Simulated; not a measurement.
# WSiH₂+ (quartet): PBE, r2SCAN, PBE0, B3LYP, wB97M-V, B2PLYP, RPA-PBE over vertical gaps between states, def2-TZVPP

Aim: run WSiH₂+ (quartet) with these functionals over vertical gaps between states, and hold them against the top wave-function level at the same points.

Computed with an electronic-structure code, Gaussian basis. Level: def2-TZVPP, all electrons in the functionals, frozen cores in the correlation of double hybrids and RPA.

Plan: PBE, r2SCAN, PBE0, B3LYP, wB97M-V, B2PLYP, RPA-PBE, at charge 1, quartet; charge 1, doublet; charge 1, sextet (not every functional at every point).

4 further runs of the same task are left out: 2 for a known fault of the program, 2 set aside as unsound or not needed.

## Step 1: The geometry

The geometry is a PBE0/def2-TZVP stationary point (not a proven minimum). No spin-orbit coupling is included. Elements past krypton take def2 core potentials.

4 atoms, charge 1, spin multiplicity 4.

Atoms are counted from 1 here; the program's logs count them from 0.

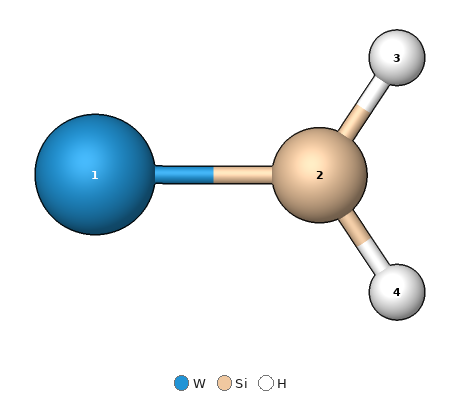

The structure; tungsten blue, silicon light orange, hydrogen white; atoms are numbered from 1 in the order of the file.

No dispersion term is added; wB97M-V holds VV10 nonlocal correlation. B3LYP takes the VWN-RPA correlation.

The geometry shown and the zero of energy belong to the point charge 1, quartet. The yardstick, UCCSD(T), and other wave-function levels (R restricted, U unrestricted, valence and pair active spaces) come from earlier runs.

## Step 2: PBE, charge 1, quartet

in.yaml reads:

```yaml
crystal:
  periodic: [false, false, false]
  atoms:
    - {symbol: W, position_ang: [-0.000745, 0.000000, 0.340097]}
    - {symbol: Si, position_ang: [0.008021, 0.000000, -2.022534]}
    - {symbol: H, position_ang: [-0.043853, 1.238202, -2.837273]}
    - {symbol: H, position_ang: [-0.043853, -1.238202, -2.837273]}
basis:
  gaussian: {orbitals: def2-TZVPP}
total_charge: 1
magnetization: {spin_polarized: true, initial_magnetization: 3}
hamiltonian: {xc: {name: PBE}}
output: {orbitals: {seedname: orbitals}}
```

On the command line:

```console
$ dft run in.yaml --threads 2 --pin off --events-out ev --progress --plain --max-ram 24576MiB --backend cuda --devices 0, --max-vram 18GiB
```

Log:

```text
Functional definition: PBE
  name "PBE"
  cite "Perdew, Burke & Ernzerhof, Phys. Rev. Lett. 77, 3865 (1996) doi:10.1103/PhysRevLett.77.3865"
  parent pbe
  parameter kappa = 0.804
  parameter beta = 0.06672455060314922
  exchange = pbe_x(kappa = kappa, mu = beta*pi^2/3)
  correlation = pbe_c(beta = beta)
741 factors; their error is unknown
mean field evaluation 1: about -9715.8422 eV, gradient 2.9e1 eV
mean field evaluation 2: about -9708.1313 eV, gradient 4.8e1 eV
mean field evaluation 4: about -9719.8907 eV, gradient 1.3e1 eV
mean field evaluation 8: about -9721.0130 eV, gradient 2.3e-1 eV
mean field evaluation 16: about -9721.0659 eV, gradient 5.9e-2 eV
mean field evaluation 32: about -9720.3349 eV, gradient 5.5e0 eV
mean field evaluation 64: about -9720.9245 eV, gradient 2.4e-5 eV
mean field evaluation 96: about -9720.8861 eV, gradient 7.4e-1 eV
mean field evaluation 128: about -9720.9510 eV, gradient 7.1e-1 eV
mean field evaluation 160: about -9718.6475 eV, gradient 9.9e0 eV
mean field evaluation 192: about -9720.5870 eV, gradient 1.6e0 eV
mean field evaluation 224: about -9721.0403 eV, gradient 7.2e-1 eV
mean field -9721.05585838 eV, -357.2422136270 hartree, gradient 4.2e-6 eV, S^2 4.267443; 12 other end points of the search recorded, 0 dependent functions left out
reference -9721.05590144 eV, -357.2422152096 hartree; 16, 13 occupied and 110, 113 virtual orbitals, 741 factors
Total energy: -9721.05590144 eV, -357.2422152096 hartree
```

Wall time 57 s (1 × H100 (card shared with other runs) with 2 threads of AMD EPYC 7R13, shared host); peak host memory 0.79 GiB.

From the report: ⟨S²⟩ of the determinant 4.267 (pure quartet: 3.75). The determinant is far from a pure spin state, so its energy mixes those of several spin states (harmless only where they are near-degenerate, as at dissociation).

## Step 3: PBE, charge 1, sextet

Changes to in.yaml since step 2:

```diff
@@ -10,3 +10,3 @@
 total_charge: 1
-magnetization: {spin_polarized: true, initial_magnetization: 3}
+magnetization: {spin_polarized: true, initial_magnetization: 5}
 hamiltonian: {xc: {name: PBE}}
```

Launched as before.

Log:

```text
Functional definition: PBE
  name "PBE"
  cite "Perdew, Burke & Ernzerhof, Phys. Rev. Lett. 77, 3865 (1996) doi:10.1103/PhysRevLett.77.3865"
  parent pbe
  parameter kappa = 0.804
  parameter beta = 0.06672455060314922
  exchange = pbe_x(kappa = kappa, mu = beta*pi^2/3)
  correlation = pbe_c(beta = beta)
741 factors; their error is unknown
mean field evaluation 1: about -9717.4451 eV, gradient 2.7e1 eV
mean field evaluation 2: about -9714.8824 eV, gradient 3.7e1 eV
mean field evaluation 4: about -9721.1166 eV, gradient 8.1e0 eV
mean field evaluation 8: about -9721.5850 eV, gradient 6.8e-2 eV
mean field evaluation 16: about -9721.5659 eV, gradient 4.9e-5 eV
mean field evaluation 32: about -9719.3354 eV, gradient 5.8e-5 eV
mean field -9721.56591204 eV, -357.2609577535 hartree, gradient 7.2e-6 eV, S^2 8.759383; 4 other end points of the search recorded, 0 dependent functions left out
reference -9721.56595777 eV, -357.2609594340 hartree; 17, 12 occupied and 109, 114 virtual orbitals, 741 factors
Total energy: -9721.56595777 eV, -357.2609594340 hartree
```

It took 8.5 s on 1 × H100 (card shared with other runs) with 2 threads of AMD EPYC 7R13, shared host; peak host memory 0.78 GiB.

From the report: ⟨S²⟩ of the determinant 8.759 (pure sextet: 8.75).

From charge 1, quartet: -11.8 kcal/mol.

## Step 4: r2SCAN, charge 1, quartet

Changes to in.yaml since step 3:

```diff
@@ -10,4 +10,4 @@
 total_charge: 1
-magnetization: {spin_polarized: true, initial_magnetization: 5}
-hamiltonian: {xc: {name: PBE}}
-output: {orbitals: {seedname: orbitals}}
+magnetization: {spin_polarized: true, initial_magnetization: 3}
+hamiltonian: {xc: {name: r2SCAN}}
+output: {forces: true}
```

The command is unchanged.

Log:

```text
Functional definition: r2SCAN
  name "r2SCAN"
  cite "Furness, Kaplan, Ning, Perdew & Sun, J. Phys. Chem. Lett. 11, 8208 (2020) doi:10.1021/acs.jpclett.0c02405"
  cite "Furness, Kaplan, Ning, Perdew & Sun, J. Phys. Chem. Lett. 11, 9248 (2020) doi:10.1021/acs.jpclett.0c03077"
  parent r2scan
  parameter k0 = 0.174
  parameter k1 = 0.065
  parameter a1 = 4.9479
  exchange = r2scan_x(k0 = k0, k1 = k1, a1 = a1)
  correlation = r2scan_c
741 factors; their error is unknown
mean field evaluation 1: about -9719.7549 eV, gradient 2.7e1 eV
mean field evaluation 2: about -9716.9357 eV, gradient 3.9e1 eV
mean field evaluation 4: about -9723.4079 eV, gradient 1.2e1 eV
mean field evaluation 8: about -9724.4053 eV, gradient 4.9e-1 eV
mean field evaluation 16: about -9724.5425 eV, gradient 1.4e-1 eV
mean field evaluation 32: about -9672.1517 eV, gradient 4.5e2 eV
mean field evaluation 64: about -9724.3393 eV, gradient 1.9e-2 eV
mean field evaluation 96: about -9724.5564 eV, gradient 8.5e-8 eV
mean field evaluation 128: about -9724.3394 eV, gradient 1.3e-2 eV
mean field evaluation 160: about -9724.4617 eV, gradient 9.9e-1 eV
mean field evaluation 192: about -9724.5472 eV, gradient 6.9e-1 eV
mean field evaluation 224: about -9724.5531 eV, gradient 9.3e-2 eV
mean field evaluation 256: about -9724.3591 eV, gradient 1.0e-1 eV
mean field evaluation 288: about -9724.3409 eV, gradient 7.8e-3 eV
mean field evaluation 320: about -9724.3086 eV, gradient 1.3e0 eV
mean field evaluation 352: about -9723.1040 eV, gradient 9.3e0 eV
mean field evaluation 384: about -9724.1989 eV, gradient 1.6e0 eV
mean field -9724.55644859 eV, -357.3708579445 hartree, gradient 2.4e-8 eV, S^2 4.438501; 22 other end points of the search recorded, 0 dependent functions left out
the calculation of the forces begins
reference -9724.55646556 eV, -357.3708585681 hartree; 16, 13 occupied and 110, 113 virtual orbitals, 741 factors
Total energy: -9724.55646556 eV, -357.3708585681 hartree
Atom 0 at    -0.000745     0.000000     0.340097 Å, force    -0.010514     0.000000     0.162175 eV/Å
Atom 1 at     0.008021     0.000000    -2.022534 Å, force     0.038290     0.000000    -0.177374 eV/Å
Atom 2 at    -0.043853     1.238202    -2.837273 Å, force    -0.013888    -0.010498     0.007600 eV/Å
Atom 3 at    -0.043853    -1.238202    -2.837273 Å, force    -0.013888     0.010498     0.007600 eV/Å
Dipole moment:     0.031355    -0.000000    -0.088994 e Å
```

Run time: 75 s. Hardware: 1 × H100 (card shared with other runs) with 2 threads of AMD EPYC 7R13, shared host; peak host memory 0.84 GiB.

From the report: ⟨S²⟩ of the determinant 4.439 (pure quartet: 3.75). The determinant is far from a pure spin state, so its energy mixes those of several spin states (harmless only where they are near-degenerate, as at dissociation).

## Step 5: r2SCAN, charge 1, sextet

Changes to in.yaml since step 4:

```diff
@@ -10,4 +10,3 @@
 total_charge: 1
-magnetization: {spin_polarized: true, initial_magnetization: 3}
+magnetization: {spin_polarized: true, initial_magnetization: 5}
 hamiltonian: {xc: {name: r2SCAN}}
-output: {forces: true}
```

The command is unchanged.

Log:

```text
Functional definition: r2SCAN
  name "r2SCAN"
  cite "Furness, Kaplan, Ning, Perdew & Sun, J. Phys. Chem. Lett. 11, 8208 (2020) doi:10.1021/acs.jpclett.0c02405"
  cite "Furness, Kaplan, Ning, Perdew & Sun, J. Phys. Chem. Lett. 11, 9248 (2020) doi:10.1021/acs.jpclett.0c03077"
  parent r2scan
  parameter k0 = 0.174
  parameter k1 = 0.065
  parameter a1 = 4.9479
  exchange = r2scan_x(k0 = k0, k1 = k1, a1 = a1)
  correlation = r2scan_c
741 factors; their error is unknown
mean field evaluation 1: about -9721.7958 eV, gradient 2.5e1 eV
mean field evaluation 2: about -9721.5515 eV, gradient 2.8e1 eV
mean field evaluation 4: about -9724.9637 eV, gradient 5.6e0 eV
mean field evaluation 8: about -9725.1741 eV, gradient 7.4e-2 eV
mean field evaluation 16: about -9725.1547 eV, gradient 2.0e-4 eV
mean field -9725.15468343 eV, -357.3928426695 hartree, gradient 2.9e-5 eV, S^2 8.766479; 0 other end points of the search recorded, 0 dependent functions left out
reference -9725.15470097 eV, -357.3928433139 hartree; 17, 12 occupied and 109, 114 virtual orbitals, 741 factors
Total energy: -9725.15470097 eV, -357.3928433139 hartree
```

Wall time 6.5 s (1 × H100 (card shared with other runs) with 2 threads of AMD EPYC 7R13, shared host); peak host memory 0.81 GiB.

From the report: ⟨S²⟩ of the determinant 8.766 (pure sextet: 8.75).

From charge 1, quartet: -13.8 kcal/mol.

## Step 6: PBE0, charge 1, quartet

Changes to in.yaml since step 5:

```diff
@@ -10,3 +10,4 @@
 total_charge: 1
-magnetization: {spin_polarized: true, initial_magnetization: 5}
-hamiltonian: {xc: {name: r2SCAN}}
+magnetization: {spin_polarized: true, initial_magnetization: 3}
+hamiltonian: {xc: {name: PBE0}}
+output: {forces: true, orbitals: {seedname: orbitals}}
```

Launched as before.

Log:

```text
Functional definition: PBE0
  name "PBE0"
  cite "Adamo & Barone, J. Chem. Phys. 110, 6158 (1999) doi:10.1063/1.478522"
  cite "Perdew, Burke & Ernzerhof, Phys. Rev. Lett. 77, 3865 (1996) doi:10.1103/PhysRevLett.77.3865"
  parent pbe
  parameter a = 0.25
  parameter kappa = 0.804
  parameter beta = 0.06672455060314922
  exchange = (1 - a)*pbe_x(kappa = kappa, mu = beta*pi^2/3) + a*exact_x
  correlation = pbe_c(beta = beta)
809 factors; their error is unknown
mean field evaluation 1: about -9717.1428 eV, gradient 2.5e1 eV
mean field evaluation 2: about -9714.3419 eV, gradient 3.4e1 eV
mean field evaluation 4: about -9720.2538 eV, gradient 4.2e0 eV
mean field evaluation 8: about -9720.4511 eV, gradient 2.3e-1 eV
mean field evaluation 16: about -9720.4721 eV, gradient 8.3e-3 eV
mean field evaluation 32: about -9720.4721 eV, gradient 8.7e-5 eV
mean field evaluation 64: about -9720.4721 eV, gradient 1.5e-5 eV
mean field evaluation 96: about -9720.6021 eV, gradient 5.2e-8 eV
mean field evaluation 128: about -9720.1431 eV, gradient 2.5e0 eV
mean field -9720.61302868 eV, -357.2259399358 hartree, gradient 3.3e-8 eV, S^2 4.338616; 11 other end points of the search recorded, 0 dependent functions left out
the calculation of the forces begins
reference -9720.61306146 eV, -357.2259411406 hartree; 16, 13 occupied and 110, 113 virtual orbitals, 809 factors
Total energy: -9720.61306146 eV, -357.2259411406 hartree
Atom 0 at    -0.000745     0.000000     0.340097 Å, force     0.000444    -0.000000     0.009919 eV/Å
Atom 1 at     0.008021     0.000000    -2.022534 Å, force    -0.001807     0.000000    -0.009442 eV/Å
Atom 2 at    -0.043853     1.238202    -2.837273 Å, force     0.000682    -0.003829    -0.000239 eV/Å
Atom 3 at    -0.043853    -1.238202    -2.837273 Å, force     0.000682     0.003829    -0.000239 eV/Å
Dipole moment:     0.030753    -0.000000    -0.057227 e Å
```

It took 45 s on 1 × H100 (card shared with other runs) with 2 threads of AMD EPYC 7R13, shared host; peak host memory 0.8 GiB.

From the report: ⟨S²⟩ of the determinant 4.339 (pure quartet: 3.75). The determinant is far from a pure spin state, so its energy mixes those of several spin states (harmless only where they are near-degenerate, as at dissociation).

## Step 7: PBE0, charge 1, sextet

Changes to in.yaml since step 6:

```diff
@@ -10,4 +10,4 @@
 total_charge: 1
-magnetization: {spin_polarized: true, initial_magnetization: 3}
+magnetization: {spin_polarized: true, initial_magnetization: 5}
 hamiltonian: {xc: {name: PBE0}}
-output: {forces: true, orbitals: {seedname: orbitals}}
+output: {orbitals: {seedname: orbitals}}
```

The command is unchanged.

Log:

```text
Functional definition: PBE0
  name "PBE0"
  cite "Adamo & Barone, J. Chem. Phys. 110, 6158 (1999) doi:10.1063/1.478522"
  cite "Perdew, Burke & Ernzerhof, Phys. Rev. Lett. 77, 3865 (1996) doi:10.1103/PhysRevLett.77.3865"
  parent pbe
  parameter a = 0.25
  parameter kappa = 0.804
  parameter beta = 0.06672455060314922
  exchange = (1 - a)*pbe_x(kappa = kappa, mu = beta*pi^2/3) + a*exact_x
  correlation = pbe_c(beta = beta)
809 factors; their error is unknown
mean field evaluation 1: about -9718.8073 eV, gradient 2.2e1 eV
mean field evaluation 2: about -9719.3425 eV, gradient 2.1e1 eV
mean field evaluation 4: about -9721.2259 eV, gradient 5.3e-1 eV
mean field evaluation 8: about -9721.2517 eV, gradient 6.3e-2 eV
mean field evaluation 16: about -9721.2517 eV, gradient 9.5e-5 eV
mean field -9721.25170787 eV, -357.2494109630 hartree, gradient 6.0e-5 eV, S^2 8.761162; 0 other end points of the search recorded, 0 dependent functions left out
reference -9721.25174262 eV, -357.2494122401 hartree; 17, 12 occupied and 109, 114 virtual orbitals, 809 factors
Total energy: -9721.25174262 eV, -357.2494122401 hartree
```

It took 7 s on 1 × H100 (card shared with other runs) with 2 threads of AMD EPYC 7R13, shared host; peak host memory 0.79 GiB.

From the report: ⟨S²⟩ of the determinant 8.761 (pure sextet: 8.75).

From charge 1, quartet: -14.7 kcal/mol.

Orbitals, density, ELF and potential are computed afterwards from the orbital file.

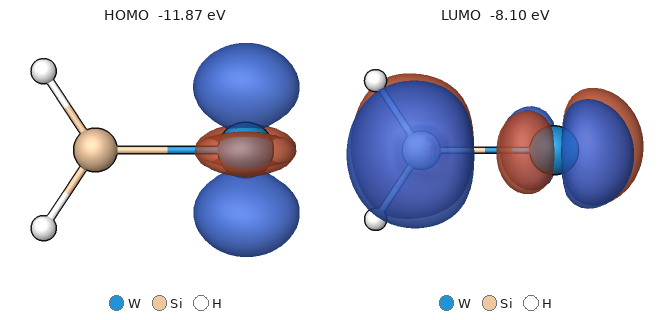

Frontier orbitals at PBE0/def2-TZVPP (alpha spin); each surface holds 70 % of the orbital's density, blue and red mark the sign.

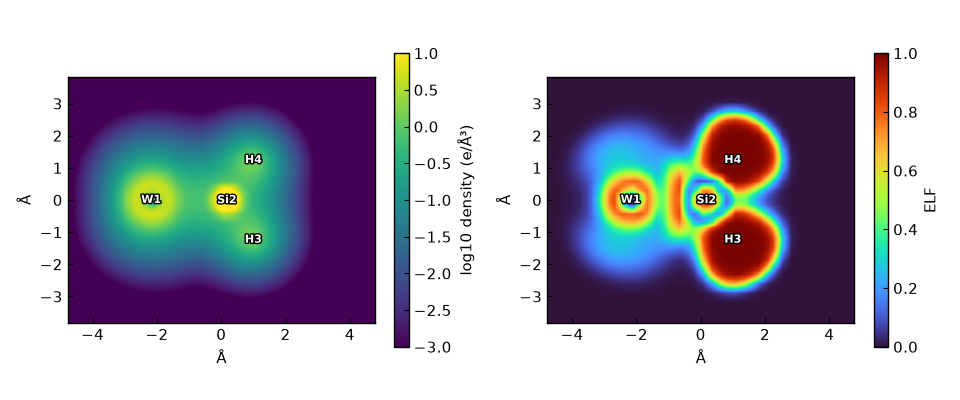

Density (left) and ELF (right) in a plane through or near 4 of the atoms.

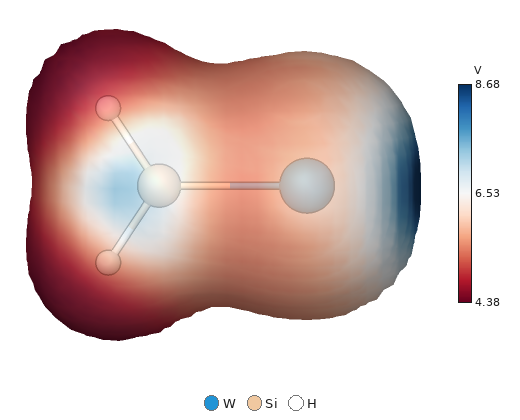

The potential that a unit positive charge feels on the 0.002 e/bohr³ surface, from 4.38 to 8.68 V.

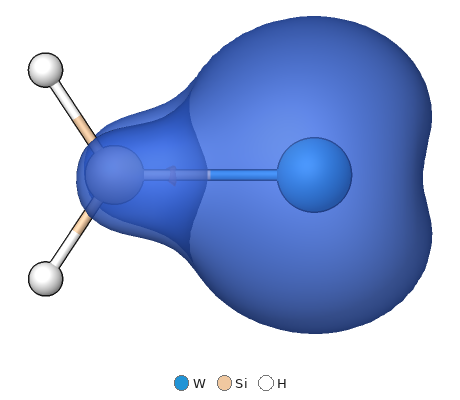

Spin density at ±0.03 e/Å³ (alpha excess blue, beta excess red).

## Step 8: B3LYP, charge 1, quartet

Changes to in.yaml since step 7:

```diff
@@ -10,4 +10,3 @@
 total_charge: 1
-magnetization: {spin_polarized: true, initial_magnetization: 5}
-hamiltonian: {xc: {name: PBE0}}
-output: {orbitals: {seedname: orbitals}}
+magnetization: {spin_polarized: true, initial_magnetization: 3}
+hamiltonian: {xc: {name: B3LYP}}
```

The command is unchanged.

Log:

```text
Functional definition: B3LYP
  name "B3LYP"
  cite "Stephens, Devlin, Chabalowski & Frisch, J. Phys. Chem. 98, 11623 (1994) doi:10.1021/j100096a001"
  cite "Becke, Phys. Rev. A 38, 3098 (1988) doi:10.1103/PhysRevA.38.3098"
  cite "Lee, Yang & Parr, Phys. Rev. B 37, 785 (1988) doi:10.1103/PhysRevB.37.785"
  cite "Vosko, Wilk & Nusair, Can. J. Phys. 58, 1200 (1980) doi:10.1139/p80-159"
  parameter a0 = 0.2
  parameter ax = 0.72
  parameter ac = 0.81
  exchange = (1 - a0 - ax)*slater_x + ax*b88_x + a0*exact_x
  correlation = (1 - ac)*vwn_rpa_c + ac*lyp_c
789 factors; their error is unknown
mean field evaluation 1: about -9721.6664 eV, gradient 2.6e1 eV
mean field evaluation 2: about -9717.2104 eV, gradient 3.9e1 eV
mean field evaluation 4: about -9725.0914 eV, gradient 5.1e0 eV
mean field evaluation 8: about -9725.3061 eV, gradient 1.5e-1 eV
mean field evaluation 16: about -9725.3181 eV, gradient 8.5e-3 eV
mean field evaluation 32: about -9725.3568 eV, gradient 1.2e-1 eV
mean field evaluation 64: about -9725.3181 eV, gradient 2.0e-3 eV
mean field evaluation 96: about -9725.4059 eV, gradient 1.1e-3 eV
mean field evaluation 128: about -9725.3567 eV, gradient 4.0e-1 eV
mean field -9725.41537690 eV, -357.4024229779 hartree, gradient 6.6e-7 eV, S^2 4.219631; 12 other end points of the search recorded, 0 dependent functions left out
reference -9725.41560343 eV, -357.4024313025 hartree; 16, 13 occupied and 110, 113 virtual orbitals, 789 factors
Total energy: -9725.41560343 eV, -357.4024313025 hartree
```

It took 46 s on 1 × H100 (card shared with other runs) with 2 threads of AMD EPYC 7R13, shared host; peak host memory 0.8 GiB.

From the report: ⟨S²⟩ of the determinant 4.220 (pure quartet: 3.75).

## Step 9: B3LYP, charge 1, sextet

Changes to in.yaml since step 8:

```diff
@@ -10,3 +10,3 @@
 total_charge: 1
-magnetization: {spin_polarized: true, initial_magnetization: 3}
+magnetization: {spin_polarized: true, initial_magnetization: 5}
 hamiltonian: {xc: {name: B3LYP}}
```

Launched as before.

Log:

```text
Functional definition: B3LYP
  name "B3LYP"
  cite "Stephens, Devlin, Chabalowski & Frisch, J. Phys. Chem. 98, 11623 (1994) doi:10.1021/j100096a001"
  cite "Becke, Phys. Rev. A 38, 3098 (1988) doi:10.1103/PhysRevA.38.3098"
  cite "Lee, Yang & Parr, Phys. Rev. B 37, 785 (1988) doi:10.1103/PhysRevB.37.785"
  cite "Vosko, Wilk & Nusair, Can. J. Phys. 58, 1200 (1980) doi:10.1139/p80-159"
  parameter a0 = 0.2
  parameter ax = 0.72
  parameter ac = 0.81
  exchange = (1 - a0 - ax)*slater_x + ax*b88_x + a0*exact_x
  correlation = (1 - ac)*vwn_rpa_c + ac*lyp_c
789 factors; their error is unknown
mean field evaluation 1: about -9722.9836 eV, gradient 2.4e1 eV
mean field evaluation 2: about -9723.0746 eV, gradient 2.5e1 eV
mean field evaluation 4: about -9725.8030 eV, gradient 1.2e0 eV
mean field evaluation 8: about -9725.8276 eV, gradient 5.3e-2 eV
mean field evaluation 16: about -9725.8276 eV, gradient 5.3e-5 eV
mean field -9725.82758154 eV, -357.4175712187 hartree, gradient 5.3e-5 eV, S^2 8.756177; 0 other end points of the search recorded, 0 dependent functions left out
reference -9725.82781060 eV, -357.4175796366 hartree; 17, 12 occupied and 109, 114 virtual orbitals, 789 factors
Total energy: -9725.82781060 eV, -357.4175796366 hartree
```

Run time: 10 s. Hardware: 1 × H100 (card shared with other runs) with 2 threads of AMD EPYC 7R13, shared host; peak host memory 0.79 GiB.

From the report: ⟨S²⟩ of the determinant 8.756 (pure sextet: 8.75).

From charge 1, quartet: -9.5 kcal/mol.

## Step 10: wB97M-V, charge 1, quartet

Changes to in.yaml since step 9:

```diff
@@ -10,3 +10,4 @@
 total_charge: 1
-magnetization: {spin_polarized: true, initial_magnetization: 5}
-hamiltonian: {xc: {name: B3LYP}}
+magnetization: {spin_polarized: true, initial_magnetization: 3}
+hamiltonian: {xc: {name: wB97M-V}}
+output: {forces: true, orbitals: {seedname: orbitals}}
```

The command is unchanged.

Log:

```text
Functional definition: wB97M-V
  name "wB97M-V"
  cite "Mardirossian & Head-Gordon, J. Chem. Phys. 144, 214110 (2016) doi:10.1063/1.4952647"
  cite "Becke, J. Chem. Phys. 107, 8554 (1997) doi:10.1063/1.475007"
  cite "Vydrov & Van Voorhis, J. Chem. Phys. 133, 244103 (2010) doi:10.1063/1.3521275"
  # Of w^i u^j: cxij and so on, Table III.
  parameter omega = 0.3/bohr
  parameter cx = 0.15
  parameter cx01 = 1.007
  parameter cx10 = 0.259
  parameter css00 = 0.443
  parameter css04 = -1.437
  parameter css10 = -4.535
  parameter css20 = -3.390
  parameter css43 = 4.278
  parameter cos00 = 1.000
  parameter cos10 = 1.358
  parameter cos20 = 2.924
  parameter cos21 = -8.812
  parameter cos60 = -1.390
  parameter cos61 = 9.142
  parameter b = 6.0
  parameter c = 0.01
  gx(w, u) = 1 - cx + cx01*u + cx10*w
  gss(w, u) = css00 + css04*u^4 + css10*w + css20*w^2 + css43*w^4*u^3
  gos(w, u) = cos00 + cos10*w + (cos20 + cos21*u)*w^2 + (cos60 + cos61*u)*w^6
  exchange = spin_sum(e_x_unif_sr(omega)*gx(b97_w, b97_u_x)) + cx*exact_x_sr(omega) + exact_x_lr(omega)
  correlation = spin_sum(e_c_pw_mod_same_spin*gss(b97_w, b97_u_same))
      + integral(e_c_pw_mod_opposite_spin*gos(b97_w_opposite, b97_u_opposite)) + vv10(b, c)
749 factors; their error is unknown
171 factors; integrals over basis functions are off by at most 2.6e-5 eV
mean field evaluation 1: about -9718.7920 eV, gradient 1.9e1 eV
mean field evaluation 2: about -9719.5074 eV, gradient 1.6e1 eV
mean field evaluation 4: about -9720.5590 eV, gradient 1.6e0 eV
mean field evaluation 8: about -9720.6232 eV, gradient 2.0e-1 eV
mean field evaluation 16: about -9720.6372 eV, gradient 1.4e-2 eV
mean field evaluation 32: about -9720.7637 eV, gradient 2.8e-2 eV
mean field evaluation 64: about -9720.6466 eV, gradient 6.2e-1 eV
mean field evaluation 96: about -9720.6984 eV, gradient 2.6e0 eV
mean field -9720.76368492 eV, -357.2314764506 hartree, gradient 3.4e-8 eV, S^2 4.040928; 7 other end points of the search recorded, 0 dependent functions left out
the calculation of the forces begins
reference -9720.76373237 eV, -357.2314781942 hartree; 16, 13 occupied and 110, 113 virtual orbitals, 749 factors
Total energy: -9720.76373237 eV, -357.2314781942 hartree
Atom 0 at    -0.000745     0.000000     0.340097 Å, force     0.015100    -0.000000    -0.316002 eV/Å
Atom 1 at     0.008021     0.000000    -2.022534 Å, force    -0.065407     0.000000     0.160190 eV/Å
Atom 2 at    -0.043853     1.238202    -2.837273 Å, force     0.025154    -0.191228     0.077906 eV/Å
Atom 3 at    -0.043853    -1.238202    -2.837273 Å, force     0.025154     0.191228     0.077906 eV/Å
Dipole moment:     0.023089    -0.000000     0.015285 e Å
```

Run time: 70 s. Hardware: 1 × H100 (card shared with other runs) with 2 threads of AMD EPYC 7R13, shared host; peak host memory 0.95 GiB.

From the report: ⟨S²⟩ of the determinant 4.041 (pure quartet: 3.75).

[end of part 1 of 2]
